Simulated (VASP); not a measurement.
# Quasiparticle energies of CaZn2As2 in VASP

Aim: the quasiparticle gap of CaZn2As2, and what it costs to get it. The cell has space group P-3m1. The start is a cell from a database of measured crystal structures.

Calculated with VASP 6.6.1; LDA; plane waves and PAW (As, Zn, Ca_sv), in the first sound run; inputs show where later runs differ.

## 1. Set-up

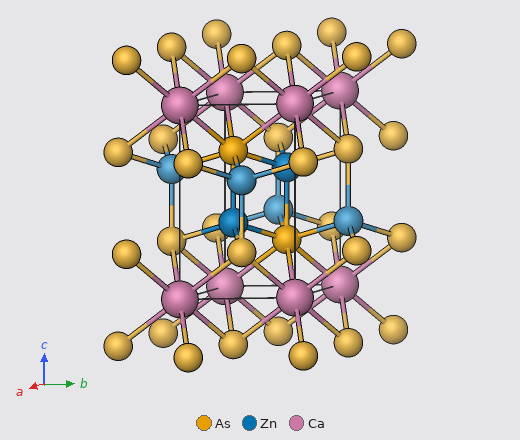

The starting structure, seen slightly off an axis (arsenic orange, zinc blue, calcium pink). Some periodic images of atoms are drawn too.

As a file:

```
As Zn Ca
1.0
     4.16200    0.00000    0.00000
    -2.08100    3.60440    0.00000
     0.00000    0.00000    7.01000
As Zn Ca
2 2 1
Direct
  0.33333 0.66667 0.25830
  0.66667 0.33333 0.74170
  0.33333 0.66667 0.63030
  0.66667 0.33333 0.36970
  0.00000 0.00000 0.00000
```

## 2. Relaxation

The atoms are relaxed first inside the given cell, which is kept (ISIF = 2), since band edges depend on the positions.

File INCAR:

```
SYSTEM = CaZn2As2
PREC = Accurate
ENCUT = 400
EDIFF = 1E-06
NELM = 100
ISMEAR = 0
SIGMA = 0.05
LREAL = .FALSE.
ALGO = Normal
GGA = CA
NBANDS = 28
LWAVE = .FALSE.
LCHARG = .FALSE.
KPAR = 8
IBRION = 2
NSW = 60
ISIF = 2
EDIFFG = -0.01
```

File POSCAR:

```
CaZn2As2
1.0
    4.1620000000      0.0000000000      0.0000000000
   -2.0810000000      3.6043977306      0.0000000000
    0.0000000000      0.0000000000      7.0100000000
As Zn Ca
2 2 1
Direct
    0.3333333333      0.6666666667      0.2583000000
    0.6666666667      0.3333333333      0.7417000000
    0.3333333333      0.6666666667      0.6303000000
    0.6666666667      0.3333333333      0.3697000000
    0.0000000000      0.0000000000      0.0000000000
```

File KPOINTS:

```
Automatic mesh
0
Gamma
6 6 3
0 0 0
```

The projector-augmented-wave data sets are As, Zn and Ca_sv (PBE family, release 64).

Run with:

```console
mpirun -np 8 vasp_std
```

Log:

```text
[banner, memory and clock lines left out]
running    8 mpi-ranks, on    1 nodes
 distrk:  each k-point on    1 cores,    8 groups
 distr:  one band on    1 cores,    1 groups

 POSCAR found type information on POSCAR AsZnCa
 POSCAR found :  3 types and       5 ions
|                                                                             |
|           W    W    AA    RRRRR   N    N  II  N    N   GGGG   !!!           |
|           W    W   A  A   R    R  NN   N  II  NN   N  G    G  !!!           |
|           W    W  A    A  R    R  N N  N  II  N N  N  G       !!!           |
|           W WW W  AAAAAA  RRRRR   N  N N  II  N  N N  G  GGG   !            |
|           WW  WW  A    A  R   R   N   NN  II  N   NN  G    G                |
|           W    W  A    A  R    R  N    N  II  N    N   GGGG   !!!           |
|                                                                             |
|     For optimal performance we recommend to set                             |
|       NCORE = 2 up to number-of-cores-per-socket                            |
|     NCORE specifies how many cores store one orbital (NPAR=cpu/NCORE).      |
|     This setting can greatly improve the performance of VASP for DFT.       |
|     The default, NCORE=1 might be grossly inefficient on modern             |
|     multi-core architectures or massively parallel machines. Do your        |
|     Unfortunately you need to use the default for GW and RPA                |
|     calculations (for HF NCORE is supported but not extensively tested      |
|     yet).                                                                   |
|                                                                             |

|                                                                             |
|               ----> ADVICE to this user running VASP <----                  |
|                                                                             |
|     You enforced a specific xc type in the INCAR file but a different       |
|     [... a line on the potential file left out ...]
|     I HOPE YOU KNOW WHAT YOU ARE DOING!                                     |
|                                                                             |

 LDA part: xc-table for (Slater(with rela. corr.)+CA(PZ))
 , standard interpolation
 POSCAR, INCAR and KPOINTS ok, starting setup
 FFT: planning ... GRIDC
 FFT: planning ... GRID_SOFT
 FFT: planning ... GRID
 WAVECAR not read
 entering main loop
       N       E                     dE             d eps       ncg     rms          rms(c)
DAV:   1     0.274009503627E+03    0.27401E+03   -0.17835E+04   952   0.147E+03
DAV:   2    -0.892008971223E+00   -0.27490E+03   -0.26841E+03   968   0.349E+02
DAV:   3    -0.206690234205E+02   -0.19777E+02   -0.19398E+02  1184   0.101E+02
DAV:   4    -0.214154841550E+02   -0.74646E+00   -0.74358E+00  1592   0.149E+01
DAV:   5    -0.214247927668E+02   -0.93086E-02   -0.93043E-02  1228   0.153E+00    0.671E+00
DAV:   6    -0.201473761736E+02    0.12774E+01   -0.56834E+00  1224   0.469E+01    0.537E+00
DAV:   7    -0.201348569221E+02    0.12519E-01   -0.16339E+00  1056   0.907E+00    0.248E+00
DAV:   8    -0.201221074818E+02    0.12749E-01   -0.52359E-02  1420   0.220E+00    0.785E-01
DAV:   9    -0.201190045230E+02    0.31030E-02   -0.10062E-02  1236   0.151E+00    0.947E-02
DAV:  10    -0.201189634878E+02    0.41035E-04   -0.11181E-03  1256   0.307E-01    0.583E-02
DAV:  11    -0.201189862992E+02   -0.22811E-04   -0.15764E-04  1140   0.771E-02    0.209E-02
DAV:  12    -0.201189890822E+02   -0.27830E-05   -0.15683E-05  1504   0.324E-02    0.700E-03
DAV:  13    -0.201189885380E+02    0.54422E-06   -0.21912E-06   824   0.157E-02
   1 F= -.20118989E+02 E0= -.20118988E+02  d E =-.201190E+02
 curvature:   0.00 expect dE= 0.000E+00 dE for cont linesearch  0.000E+00
 trial: gam= 0.00000 g(F)=  0.132E-02 g(S)=  0.000E+00 ort = 0.000E+00 (trialstep = 0.100E+01)
 search vector abs. value=  0.132E-02
 bond charge predicted
       N       E                     dE             d eps       ncg     rms          rms(c)
DAV:   1    -0.201199379727E+02   -0.94889E-03   -0.35839E-02   996   0.756E-01    0.494E-02
DAV:   2    -0.201200728431E+02   -0.13487E-03   -0.20336E-03  1128   0.172E-01    0.243E-02
DAV:   3    -0.201200669037E+02    0.59394E-05   -0.48423E-05  1356   0.316E-02    0.144E-02
DAV:   4    -0.201200665107E+02    0.39301E-06   -0.66178E-06   992   0.128E-02
   2 F= -.20120067E+02 E0= -.20120066E+02  d E =-.107797E-02
[...]
3 F= -.20120788E+02 E0= -.20120787E+02  d E =-.179918E-02
[...]
4 F= -.20120788E+02 E0= -.20120788E+02  d E =-.179948E-02
[...]
5 F= -.20120843E+02 E0= -.20120843E+02  d E =-.553685E-04
 ZBRENT: can't locate minimum, use default step
 trial-energy change:   -0.000055  1 .order   -0.000055   -0.000062   -0.000048
 step:   5.4001(harm=  6.1384)  dis= 0.00578  next Energy=   -20.120929 (dE=-0.141E-03)
 bond charge predicted
       N       E                     dE             d eps       ncg     rms          rms(c)
DAV:   1    -0.201208866226E+02   -0.43165E-04   -0.18911E-01   980   0.232E+00    0.156E-02
DAV:   2    -0.201209269110E+02   -0.40288E-04   -0.41050E-04  1120   0.138E-01    0.106E-02
DAV:   3    -0.201209264698E+02    0.44123E-06   -0.68460E-06  1388   0.125E-02
   6 F= -.20120926E+02 E0= -.20120926E+02  d E =-.138453E-03
 curvature:  -3.11 expect dE=-0.264E-05 dE for cont linesearch -0.254E-05
 trial: gam=-0.11709 g(F)=  0.849E-06 g(S)=  0.000E+00 ort = 0.624E-05 (trialstep = 0.216E+01)
 search vector abs. value=  0.426E-07
 reached required accuracy - stopping structural energy minimisation
```

Elapsed: 24 s, on 8 MPI ranks of Intel Xeon Platinum 8559C (Emerald Rapids), shared host; peak memory 1.6 GiB.

Lines that name or quote the potential files are left out of all logs, and their timing lines are given in words.

OUTCAR, selected parts (step 2):

```text
ion  position               nearest neighbor table
   1  0.333  0.667  0.258-   4 2.53   4 2.53   4 2.53   3 2.61   5 3.01   5 3.01   5 3.01
   2  0.667  0.333  0.742-   3 2.53   3 2.53   3 2.53   4 2.61   5 3.01   5 3.01   5 3.01
   3  0.333  0.667  0.630-   2 2.53   2 2.53   2 2.53   1 2.61   4 3.02   4 3.02   4 3.02
   4  0.667  0.333  0.370-   1 2.53   1 2.53   1 2.53   2 2.61   3 3.02   3 3.02   3 3.02
   5  0.000  0.000  0.000-   1 3.01   2 3.01   2 3.01   1 3.01   2 3.01   1 3.01

  LATTYP: Found a hexagonal cell.
 ALAT       =     4.1620000000
 C/A-ratio  =     1.6842864008

 Subroutine GETGRP returns: Found 12 space group operations
 (whereof 12 operations were pure point group operations)

The static configuration has the point symmetry D_3d.

 Found     17 irreducible k-points:

   k-points           NKPTS =     17   k-points in BZ     NKDIM =     17   number of bands    NBANDS=     28

   dimension x,y,z NGX =    28 NGY =   28 NGZ =   48
   dimension x,y,z NGXF=    56 NGYF=   56 NGZF=   96

   ENCUT  =  400.0 eV  29.40 Ry    5.42 a.u.   6.79  6.79 11.43*2*pi/ulx,y,z

   NELECT =      44.0000    total number of electrons

 k-points in reciprocal lattice and weights: Automatic mesh
   0.00000000  0.00000000  0.00000000       0.009
   0.16666667  0.00000000  0.00000000       0.056
   0.33333333  0.00000000  0.00000000       0.056
   0.50000000 -0.00000000  0.00000000       0.028
   0.16666667  0.16666667  0.00000000       0.056
   0.33333333  0.16666667  0.00000000       0.111
   0.33333333  0.33333333  0.00000000       0.019
   0.00000000  0.00000000  0.33333333       0.019
   0.16666667  0.00000000  0.33333333       0.056
[...]
-0.16666667  0.50000000  0.33333333       0.111
   0.33333333  0.33333333  0.33333333       0.037

 average (electrostatic) potential at core
       1 -50.3282       2 -50.3282       3 -35.7730       4 -35.7730       5 -46.1071

 E-fermi :   3.5425

 k-point     1 :       0.0000    0.0000    0.0000
  band No.  band energies     occupation
    ...
     18       2.0036      2.00000
     19       2.0036      2.00000
     20       3.3378      2.00000
     21       3.4041      1.99991
     22       3.4041      1.99991
     23       3.6748      0.00018
     24       4.1986      0.00000
     25       5.3606      0.00000
     26       5.8810      0.00000
     27       5.8810      0.00000
    ...

 k-point     2 :       0.1667    0.0000    0.0000
  band No.  band energies     occupation
    ...
     18       0.3821      2.00000
     19       1.4816      2.00000
     20       1.7007      2.00000
     21       2.8390      2.00000
     22       2.8469      2.00000
     23       4.7893      0.00000
     24       5.0293      0.00000
     25       5.8916      0.00000
     26       6.3856      0.00000
     27       6.4750      0.00000
    ...

 k-point     3 :       0.3333    0.0000    0.0000
  band No.  band energies     occupation
    ...
     18      -1.1440      2.00000
     19      -0.0715      2.00000
     20       1.1559      2.00000
     21       1.8547      2.00000
     22       2.1565      2.00000
     23       4.2527      0.00000
     24       5.6228      0.00000
     25       6.3674      0.00000
     26       6.8856      0.00000
     27       6.9304      0.00000
    ...

  Total       -2.7994412     -2.7994412     -2.7613798     -0.0000000     -0.0000000      0.0000000
  in kB      -42.6509914    -42.6509914    -42.0711051     -0.0000000     -0.0000000      0.0000000
  external PRESSURE =     -42.4576960 kB  Pullay stress =       0.0000000 kB

  energy-cutoff  :      400.00
  volume of cell :      105.16
      direct lattice vectors                 reciprocal lattice vectors
     4.162000000  0.000000000  0.000000000     0.240269101  0.138719430  0.000000000
    -2.081000000  3.604397731  0.000000000     0.000000000  0.277438861  0.000000000
     0.000000000  0.000000000  7.010000000     0.000000000  0.000000000  0.142653352

 POSITION                                       TOTAL-FORCE (eV/Angst)
 -----------------------------------------------------------------------------------
     -0.00000      2.40293      1.82668        -0.000000     -0.000000     -0.000326
      2.08100      1.20147      5.18332         0.000000     -0.000000      0.000326
     -0.00000      2.40293      4.42564        -0.000000     -0.000000      0.002948
      2.08100      1.20147      2.58436         0.000000      0.000000     -0.002948
      4.16200      0.00000      0.00000         0.000000     -0.000000      0.000000
 -----------------------------------------------------------------------------------
    total drift:                                0.000000     -0.000000      0.000000

  FREE ENERGIE OF THE ION-ELECTRON SYSTEM (eV)
  ---------------------------------------------------
  free  energy   TOTEN  =       -20.1209264698 eV

  energy  without entropy=      -20.1209259869  energy(sigma->0) =      -20.12092623

 reached required accuracy - stopping structural energy minimisation

[... 3 further parts left out ...]
```

CONTCAR:

```
CaZn2As2
   1.00000000000000
     4.1619999999999999    0.0000000000000000    0.0000000000000000
    -2.0810000000000000    3.6043977306000001    0.0000000000000000
     0.0000000000000000    0.0000000000000000    7.0099999999999998
  As              Zn              Ca
     2     2     1
Direct
     0.3333333332999970    0.6666666667000030    0.2605814796381269
     0.6666666667000030    0.3333333332999970    0.7394185203618731
     0.3333333332999970    0.6666666667000030    0.6313316790195068
     0.6666666667000030    0.3333333332999970    0.3686683209804932
     1.0000000000000000    0.0000000000000000    0.0000000000000000
```

The PAW data sets were made with PBE, though LDA sets exist; this is a small mismatch. The run keeps the 12 symmetry operations of its start, so it cannot find a distortion of lower symmetry.

The steps of the relaxation:

| step | energy less that of the first step (eV) | largest force (eV/Å) |
| --- | --- | --- |
| 1 | 0.0000 | 0.1166 |
| 2 | -0.0011 | 0.0726 |
| 3 | -0.0018 | 0.0216 |
| 4 | -0.0018 | 0.0217 |
| 5 | -0.0019 | 0.0170 |
| 6 | -0.0019 | 0.0029 |

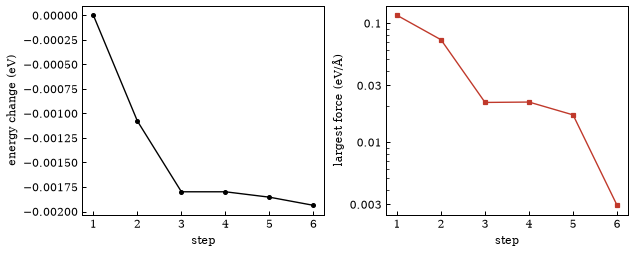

Energy and largest force along the relaxation.

The atoms that moved most (Å):

| atom | dx | dy | dz | length |
| --- | --- | --- | --- | --- |
| As2 | 0.000 | 0.000 | -0.016 | 0.016 |
| As1 | 0.000 | 0.000 | 0.016 | 0.016 |
| Zn3 | 0.000 | 0.000 | 0.007 | 0.007 |
| Zn4 | 0.000 | 0.000 | -0.007 | 0.007 |

The relaxed structure:

```
As Zn Ca
1.0
     4.16200    0.00000    0.00000
    -2.08100    3.60440    0.00000
     0.00000    0.00000    7.01000
As Zn Ca
2 2 1
Direct
  0.33333 0.66667 0.26058
  0.66667 0.33333 0.73942
  0.33333 0.66667 0.63133
  0.66667 0.33333 0.36867
  0.00000 0.00000 0.00000
```

Numbers from this step:

| Property | Result |
| --- | --- |
| free energy (TOTEN) | -20.12 eV |
| Fermi energy | 3.542 eV |
| pressure | -4.246 GPa |

At LDA, with these data sets, the largest force is down to 0.0029 eV/Å.

[end of part 1 of 4]

[Lines on the potential files, build, host, timing and source positions are cut from VASP's logs without a mark.]

[Logs are printed without paths, hosts, clocks, repeated set-up lines and the standing remarks that a program may print on its own settings, such as how far it seeks lower states.]

[Hosts, paths, dates, database ids (printed as entryN), source tags and the programs' standing remarks are cut or masked in the printed files.]

[Pressures printed for these runs are not shown converged in the cutoff: they can be off by several GPa and have the wrong sign.]

[In band tables of VASP the shares of atoms and orbitals are scaled to a sum of 1 inside the atoms' spheres.]
